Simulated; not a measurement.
**S_i (4-fold void) in MgSc2S4 (Fd-3m), charge −2**

How does the lattice of MgSc2S4 (Fd-3m) respond to S_i (4-fold void) at charge −2, and which states lie at the filling edge? The model is a cell of 56 host atoms with 1 S put in.

Program: an electronic-structure code. Level of theory: plane-wave PAW DFT, PBEsol; relaxation and single points of a defect supercell at fixed charge in a uniform background. Results are calculated unless marked as measured.

## (1) Set-up

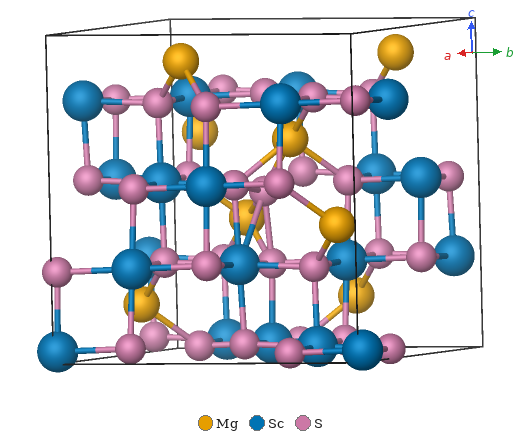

The cell as given, slightly off an axis (magnesium orange, scandium blue, sulfur pink). Some periodic images of atoms are drawn too.

The cell holds 57 atoms: 8 Mg, 16 Sc and 33 S. Its edges and angles: a = 10.581 Å, b = 10.581 Å, c = 10.581 Å, α = 90.0°, β = 90.0°, γ = 90.0°. It derives from MgSc2S4 (space group Fd-3m). Nearest the centre at fractional (0.162, 0.125, 0.088): S57 at 0.00 Å, Mg1 at 2.36 Å, Mg5 at 2.36 Å, S25 at 2.36 Å, S49 at 2.36 Å, S53 at 2.79 Å, S46 at 2.79 Å, S37 at 3.16 Å. The cell carries charge −2.

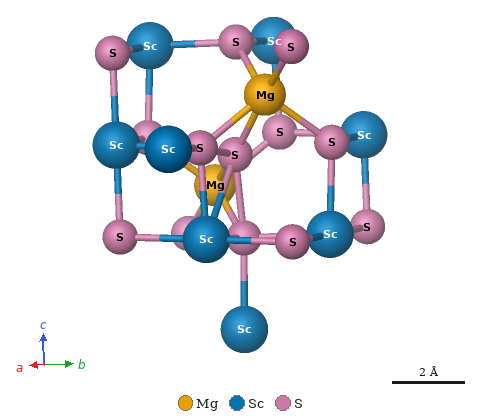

The atoms within 5 Å of the centre.

Screening for the image-charge correction: ε∞ = 6.61, ε0 = 15.67, from a response run on this crystal (DFPT, PBEsol) at that run's own cell.

The cell's shortest repeat is 10.6 Å.

## (2) Geometry, PBEsol

Random displacements of about 0.05 Å break the site symmetry at the start, so that the relaxation can reach a distorted minimum if there is one. Forces are taken at one point at (¼, ¼, ¼). The cell holds 2 electrons more than the neutral one, with a uniform background that keeps it neutral on the whole.

The input, qm2.relax/input.yaml:

```yaml
crystal:
  lattice:
    - [10.58071308, 0.0, 0.0]
    - [0.0, 10.58071308, 0.0]
    - [0.0, 0.0, 10.58071308]
  atoms:
    - { symbol: Mg, position: [0.0, 0.0, 0.0] }
    - { symbol: Mg, position: [0.0, 0.5, 0.5] }
    - { symbol: Mg, position: [0.5, 0.0, 0.5] }
    - { symbol: Mg, position: [0.5, 0.5, 0.0] }
    - { symbol: Mg, position: [0.25, 0.25, 0.25] }
    - { symbol: Mg, position: [0.25, 0.75, 0.75] }
    - { symbol: Mg, position: [0.75, 0.25, 0.75] }
    - { symbol: Mg, position: [0.75, 0.75, 0.25] }
    - { symbol: Sc, position: [0.125, 0.125, 0.625] }
    - { symbol: Sc, position: [0.125, 0.625, 0.125] }
    - { symbol: Sc, position: [0.625, 0.125, 0.125] }
    - { symbol: Sc, position: [0.625, 0.625, 0.625] }
    - { symbol: Sc, position: [0.375, 0.375, 0.625] }
    - { symbol: Sc, position: [0.375, 0.875, 0.125] }
    - { symbol: Sc, position: [0.875, 0.375, 0.125] }
    - { symbol: Sc, position: [0.875, 0.875, 0.625] }
    - { symbol: Sc, position: [0.375, 0.125, 0.875] }
    - { symbol: Sc, position: [0.375, 0.625, 0.375] }
    - { symbol: Sc, position: [0.875, 0.125, 0.375] }
    - { symbol: Sc, position: [0.875, 0.625, 0.875] }
    - { symbol: Sc, position: [0.125, 0.375, 0.875] }
    - { symbol: Sc, position: [0.125, 0.875, 0.375] }
    - { symbol: Sc, position: [0.625, 0.375, 0.375] }
    - { symbol: Sc, position: [0.625, 0.875, 0.875] }
    - { symbol: S, position: [0.38308278, 0.11691722, 0.11691722] }
    - { symbol: S, position: [0.38308278, 0.61691722, 0.61691722] }
    - { symbol: S, position: [0.88308278, 0.11691722, 0.61691722] }
    - { symbol: S, position: [0.88308278, 0.61691722, 0.11691722] }
    - { symbol: S, position: [0.36691722, 0.36691722, 0.86691722] }
    - { symbol: S, position: [0.36691722, 0.86691722, 0.36691722] }
    - { symbol: S, position: [0.86691722, 0.36691722, 0.36691722] }
    - { symbol: S, position: [0.86691722, 0.86691722, 0.86691722] }
    - { symbol: S, position: [0.36691722, 0.13308278, 0.63308278] }
    - { symbol: S, position: [0.36691722, 0.63308278, 0.13308278] }
    - { symbol: S, position: [0.86691722, 0.13308278, 0.13308278] }
    - { symbol: S, position: [0.86691722, 0.63308278, 0.63308278] }
    - { symbol: S, position: [0.11691722, 0.11691722, 0.38308278] }
    - { symbol: S, position: [0.11691722, 0.61691722, 0.88308278] }
    - { symbol: S, position: [0.61691722, 0.11691722, 0.88308278] }
    - { symbol: S, position: [0.61691722, 0.61691722, 0.38308278] }
    - { symbol: S, position: [0.38308278, 0.38308278, 0.38308278] }
    - { symbol: S, position: [0.38308278, 0.88308278, 0.88308278] }
    - { symbol: S, position: [0.88308278, 0.38308278, 0.88308278] }
    - { symbol: S, position: [0.88308278, 0.88308278, 0.38308278] }
    - { symbol: S, position: [0.13308278, 0.36691722, 0.63308278] }
    - { symbol: S, position: [0.13308278, 0.86691722, 0.13308278] }
    - { symbol: S, position: [0.63308278, 0.36691722, 0.13308278] }
    - { symbol: S, position: [0.63308278, 0.86691722, 0.63308278] }
    - { symbol: S, position: [0.13308278, 0.13308278, 0.86691722] }
    - { symbol: S, position: [0.13308278, 0.63308278, 0.36691722] }
    - { symbol: S, position: [0.63308278, 0.13308278, 0.36691722] }
    - { symbol: S, position: [0.63308278, 0.63308278, 0.86691722] }
    - { symbol: S, position: [0.11691722, 0.38308278, 0.11691722] }
    - { symbol: S, position: [0.11691722, 0.88308278, 0.61691722] }
    - { symbol: S, position: [0.61691722, 0.38308278, 0.61691722] }
    - { symbol: S, position: [0.61691722, 0.88308278, 0.11691722] }
    - { symbol: S, position: [0.161988, 0.125, 0.088012] }
  host:
    repeats: [1, 1, 1]
    atoms:
      - { symbol: Mg, position: [0.0, 0.0, 0.0] }
      - { symbol: Mg, position: [0.0, 0.5, 0.5] }
      # ... 54 more atoms of the perfect host
total_charge: -2
basis:
  ecutwfc: 420
  xc_grid: 2
hamiltonian:
  xc: pbesol
kpoints:
  mp_grid: { grid: [1, 1, 1], shift: [0.25, 0.25, 0.25] }
scf:
  occupations: { method: fixed }
  max_iter: 60
output:
  forces: true
  charged_corrections:
    epsilon: 6.61
    static_epsilon: 15.67
    defect_position: [0.161988, 0.125, 0.088012]
relax:
  f_tol: 0.02
  max_steps: 80
  random_displacement: { amplitude: 0.05, seed: 8783 }
checkpoint:
  write: "../qm2.relax.run"
  compress: false
  write_wavefunctions: true
  write_every: 100000
```

Command:

```
> dft run input.yaml --threads 4 --pin off --max-ram 14131MiB --backend cpu --events-out ev --progress --plain --runs-dir out
```

Numbers of over 12 decimals in the logs are rounded to 6 here.

Log:

```text
[... repeated set-up lines and file paths are left out, and long positions are rounded to six places ...]
Engine: dft, aarch64-unknown-linux-gnu
Pseudopotentials: kind: paw
Pseudopotential: Mg, paw, valence charge 10, recommended cutoff 420 eV (normal), Mg.paw
Pseudopotential: Sc, paw, valence charge 11, recommended cutoff 420 eV (normal), Sc.paw
Pseudopotential: S, paw, valence charge 6, recommended cutoff 420 eV (normal), S.paw
Functional definition: PBEsol
  exchange = pbesol_x
  correlation = pbesol_c
Crystal: 57 atoms, lattice volume = 1184.527 Å³
Basis set: ecut = 420 eV, 23031 PW (Γ), exchange–correlation on 144×144×144 points (8 copies of the dense FFT grid, shifted against one another)
Bands: 285, of which v1, the nominal top of the filled ones, is band 228 counted from 1 (227 counted from 0)
Symmetry: 1 space group operations
k-points: 1
Non-local potential: Mg, projectors of the file, l = 0: 3, l = 1: 2, l = 2: 1
Non-local potential: Sc, projectors of the file, l = 0: 3, l = 1: 2, l = 2: 3, l = 3: 1
Non-local potential: S, projectors of the file, l = 0: 2, l = 1: 2, l = 2: 2
PAW form: soft (Blöchl's): semilocal exchange-correlation on the pseudo side does not see the compensation charge
PAW frozen core: Mg, regenerated for the run's functional, and the local potential with it (the file was generated under x = pbe(κ = 0.804, μ = 0.219515), c = pbe(β = 0.066725))
PAW frozen core: Sc, regenerated for the run's functional, and the local potential with it (the file was generated under x = pbe(κ = 0.804, μ = 0.219515), c = pbe(β = 0.066725))
PAW frozen core: S, regenerated for the run's functional, and the local potential with it (the file was generated under x = pbe(κ = 0.804, μ = 0.219515), c = pbe(β = 0.066725))
PAW one-centre angular grid: Mg, 110 points (default); XC on 64 Gauss nodes
PAW one-centre angular grid: Sc, 590 points (default); XC on 64 Gauss nodes
PAW one-centre angular grid: S, 110 points (default); XC on 64 Gauss nodes
Initial density: superposition of atomic densities (neutral atoms scaled as one to the charged cell's electrons: chi_scale 0, normalization atom), corrected by the library's trained network
Initial wavefunctions: pseudopotential atomic-orbital guess
Functional: x = pbesol(κ = 0.804, μ = 0.123457), c = pbesol(β = 0.046)
SCF iter   1: F=—  HF=-78362.765924 eV  |F-HF|=—  |Δ(HF+E_count)|=         —  Δρ=1.38e-2  dr2=6.90e0  ethr=1.77e-3  ⟨swp⟩=5.0  Hψ=779  notcnv=0  defer=53
preconditioner: auto → Resta (q_TF=auto, 2.327 Å⁻¹)  ε∞=6.1  [insulator: Δε(μ)=0.643 eV  Ē_g=7.772 eV  n_scr=250 (ndim 8)  ℏωp=17.5 eV  f_vac=0.022  ε∞_Penn≈6.1]
SCF iter   2: F=—  HF=-78362.206315 eV  |F-HF|=—  |Δ(HF+E_count)|=   5.60e-1  Δρ=1.54e-2  dr2=1.20e1  ethr=1.51e-3  ⟨swp⟩=3.0  Hψ=416  notcnv=0  defer=51
SCF iter   3: F=—  HF=-78361.857694 eV  |F-HF|=—  |Δ(HF+E_count)|=   3.49e-1  Δρ=7.43e-3  dr2=2.50e0  ethr=1.51e-3  ⟨swp⟩=2.0  Hψ=310  notcnv=0  defer=54
SCF iter   4: F=—  HF=-78361.574697 eV  |F-HF|=—  |Δ(HF+E_count)|=   2.83e-1  Δρ=3.13e-3  dr2=1.86e-1  ethr=5.48e-4  ⟨swp⟩=3.0  Hψ=242  notcnv=0  defer=55
SCF iter   5: F=—  HF=-78361.584324 eV  |F-HF|=—  |Δ(HF+E_count)|=   9.63e-3  Δρ=5.27e-3  dr2=8.78e-1  ethr=4.08e-5  ⟨swp⟩=2.0  Hψ=486  notcnv=0  defer=55
SCF iter   6: F=—  HF=-78361.557470 eV  |F-HF|=—  |Δ(HF+E_count)|=   2.69e-2  Δρ=2.04e-3  dr2=1.31e-1  ethr=4.08e-5  ⟨swp⟩=3.0  Hψ=241  notcnv=0  defer=55
SCF iter   7: F=—  HF=-78361.563738 eV  |F-HF|=—  |Δ(HF+E_count)|=   6.27e-3  Δρ=8.69e-3  dr2=3.11e0  ethr=2.87e-5  ⟨swp⟩=2.0  Hψ=238  notcnv=0  defer=55  recentre
SCF iter   8: F=—  HF=-78361.555902 eV  |F-HF|=—  |Δ(HF+E_count)|=   7.84e-3  Δρ=1.95e-3  dr2=1.47e-1  ethr=2.87e-5  ⟨swp⟩=2.0  Hψ=235  notcnv=0  defer=53
SCF iter   9: F=—  HF=-78361.553794 eV  |F-HF|=—  |Δ(HF+E_count)|=   2.11e-3  Δρ=1.59e-3  dr2=1.02e-1  ethr=2.87e-5  ⟨swp⟩=1.0  Hψ=234  notcnv=0  defer=51
SCF iter  10: F=—  HF=-78361.552181 eV  |F-HF|=—  |Δ(HF+E_count)|=   1.61e-3  Δρ=1.23e-3  dr2=6.04e-2  ethr=2.23e-5  ⟨swp⟩=1.0  Hψ=234  notcnv=0  defer=51
[...]
SCF iter  51: F=—  HF=-78361.551346 eV  |F-HF|=—  |Δ(HF+E_count)|=   4.64e-5  Δρ=9.59e-4  dr2=3.80e-2  ethr=4.44e-6  ⟨swp⟩=1.0  Hψ=234  notcnv=0  defer=51
SCF iter  52: F=—  HF=-78361.551323 eV  |F-HF|=—  |Δ(HF+E_count)|=   2.35e-5  Δρ=9.51e-4  dr2=3.74e-2  ethr=4.44e-6  ⟨swp⟩=1.0  Hψ=234  notcnv=0  defer=51
SCF iter  53: F=—  HF=-78361.551310 eV  |F-HF|=—  |Δ(HF+E_count)|=   1.26e-5  Δρ=9.31e-4  dr2=3.57e-2  ethr=4.44e-6  ⟨swp⟩=1.0  Hψ=234  notcnv=0  defer=51
SCF iter  54: F=—  HF=-78361.551261 eV  |F-HF|=—  |Δ(HF+E_count)|=   4.90e-5  Δρ=7.78e-4  dr2=2.44e-2  ethr=4.44e-6  ⟨swp⟩=1.0  Hψ=234  notcnv=0  defer=51
SCF iter  55: F=—  HF=-78361.551320 eV  |F-HF|=—  |Δ(HF+E_count)|=   5.84e-5  Δρ=9.25e-4  dr2=3.52e-2  ethr=4.44e-6  ⟨swp⟩=1.0  Hψ=234  notcnv=0  defer=51
SCF iter  56: F=—  HF=-78361.551305 eV  |F-HF|=—  |Δ(HF+E_count)|=   1.41e-5  Δρ=9.04e-4  dr2=3.35e-2  ethr=4.44e-6  ⟨swp⟩=1.0  Hψ=234  notcnv=0  defer=51
SCF iter  57: F=—  HF=-78361.555020 eV  |F-HF|=—  |Δ(HF+E_count)|=   3.71e-3  Δρ=8.78e-3  dr2=3.19e0  ethr=4.44e-6  ⟨swp⟩=1.0  Hψ=234  notcnv=0  defer=51  recentre
SCF iter  58: F=—  HF=-78361.552250 eV  |F-HF|=—  |Δ(HF+E_count)|=   2.77e-3  Δρ=7.29e-4  dr2=2.06e-2  ethr=4.44e-6  ⟨swp⟩=1.0  Hψ=523  notcnv=0
SCF iter  59: F=—  HF=-78361.552252 eV  |F-HF|=—  |Δ(HF+E_count)|=   2.17e-6  Δρ=7.46e-4  dr2=2.18e-2  ethr=4.44e-6  ⟨swp⟩=1.0  Hψ=523  notcnv=0
SCF iter  60: F=—  HF=-78361.551984 eV  |F-HF|=—  |Δ(HF+E_count)|=   2.67e-4  Δρ=7.15e-4  dr2=1.96e-2  ethr=4.44e-6  ⟨swp⟩=1.0  Hψ=523  notcnv=0
Error: did not converge after 60 iterations: dr2 = 1.96e-2 (threshold 1.00e-5), under the density mixer `msr1`, which `scf.mixing.algorithm: auto` chose by the deck's other keys (type `scf.mixing.algorithm: msr1` to keep it); [...]
```

It took 43 s on 4 threads of Arm Neoverse V2, shared host; peak memory 1.8 GiB.

In the SCF lines HF is the Harris–Foulkes energy and dr2 the Hartree energy of the density residual, in eV; the loop may stop once dr2 is under the threshold and the program's other checks hold. Hψ counts applications of the Hamiltonian.

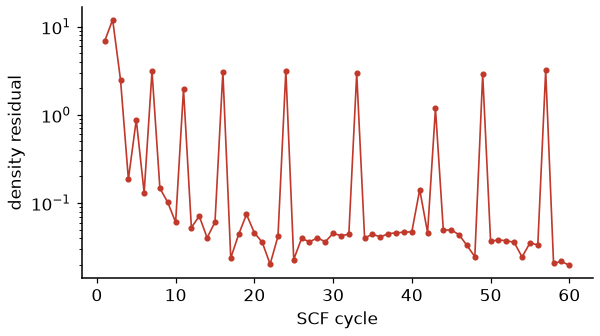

Residual by cycle in this run.

No converged result was reached; the numbers in the log don't describe the system.

After 60 cycles the residual stands at 0.020, against 0.043 at cycle 31 and a least value of 0.020. The cap of 60 cycles in the input ended the loop.

The program's message: “Error: did not converge after 60 iterations: dr2 = 1.96e-2 (threshold 1.00e-5), under the density mixer `msr1`, which `scf.mixing.algorithm: auto` chose by the deck's other keys (type `scf.mixing.algo …”

[end of part 1 of 3]

[Logs are printed without paths, hosts, clocks, repeated set-up lines and the standing remarks that a program may print on its own settings, such as how far it seeks lower states.]

[Hosts, paths, dates, database ids (printed as entryN), source tags and the programs' standing remarks are cut or masked in the printed files.]

[A defect's name tells the site on which it was built; relaxed atoms can leave that site.]

[For some hosts the program warned that the k-mesh of the response run may be too coarse for force constants and the static dielectric constant; such warnings are not shown here.]
